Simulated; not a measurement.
# Structure of K

K, cubic, space group Im3̄m (No. 229); a = 5.087 Å. Cell and atoms were relaxed with PBEsol with D3(BJ) dispersion.

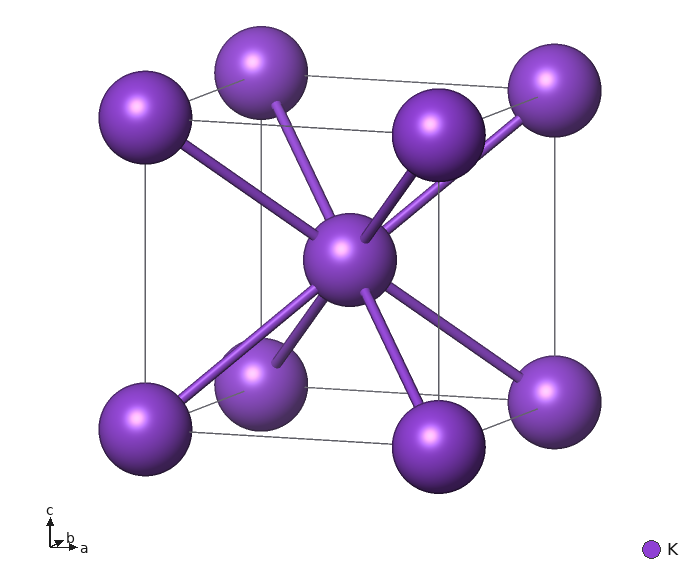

The frame is the conventional cell.

Each K has eight K neighbours, 4.41 Å away, at the corners of a regular cube. Six more follow at 5.09 Å.

The conventional cell holds 2 formula units in 131.6 Å³, which makes a density of 0.99 g/cm³.

The run (cell relaxation, PBEsol+D3(BJ), K, 1 atom, k-mesh 10×10×10, cutoff 420 eV) took 1.9 s on 4 threads of Intel Xeon 6975P-C (Granite Rapids), shared host.
